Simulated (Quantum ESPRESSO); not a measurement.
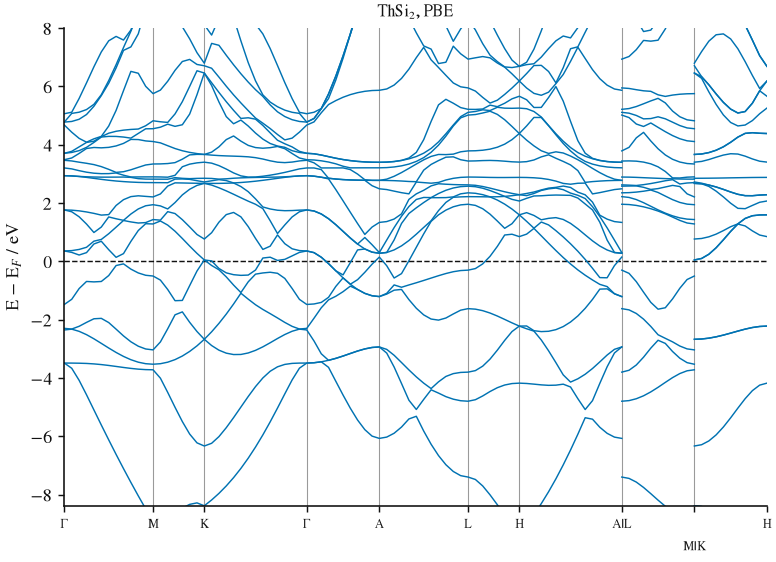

Band structure. Energies are counted from the Fermi level.

System: AlB2-type ThSi2, space group P6/mmm, 3 atoms in the cell.

```cif
data_structure
_symmetry_space_group_name_H-M 'P6/mmm'
_symmetry_Int_Tables_number 191
_cell_length_a 3.9850
_cell_length_b 3.9850
_cell_length_c 4.2200
_cell_angle_alpha 90.000
_cell_angle_beta 90.000
_cell_angle_gamma 120.000
_cell_volume 58.04
loop_
_atom_site_label
_atom_site_type_symbol
_atom_site_symmetry_multiplicity
_atom_site_Wyckoff_symbol
_atom_site_fract_x
_atom_site_fract_y
_atom_site_fract_z
_atom_site_occupancy
Th1 Th 1 a 0.00000 0.00000 0.00000 1
Si1 Si 2 d 0.66667 0.33333 0.50000 1
```

Level of theory: PBE, unnamed-code NC SR PBE actinides with PseudoDojo, no spin polarisation, no spin-orbit coupling, 6×6×4 k mesh, 952 eV cutoff, Fermi-Dirac smearing of 0.05 eV; code Quantum ESPRESSO 7.5.

> Does this material conduct, going by its bands?

A metal: bands cross the Fermi level along this path.

> Which levels at L lie nearest to the Fermi level?

At L the nearest levels lie 0.30 eV below and 1.96 eV above the Fermi level.

The k mesh is coarse (spacing up to 0.37 Å⁻¹), so the values aren't converged. Spin-orbit coupling is left out, which matters for Th. The cell is at 7 GPa in this functional. Bands are joined in order of energy, so crossings between the computed points show as narrow gaps.

Run time: the Quantum ESPRESSO run behind this (3 atoms in its input) took 5.7 min (wall time) on one thread of Intel Xeon 6975P-C (Granite Rapids). The host was shared, so the time is rough.
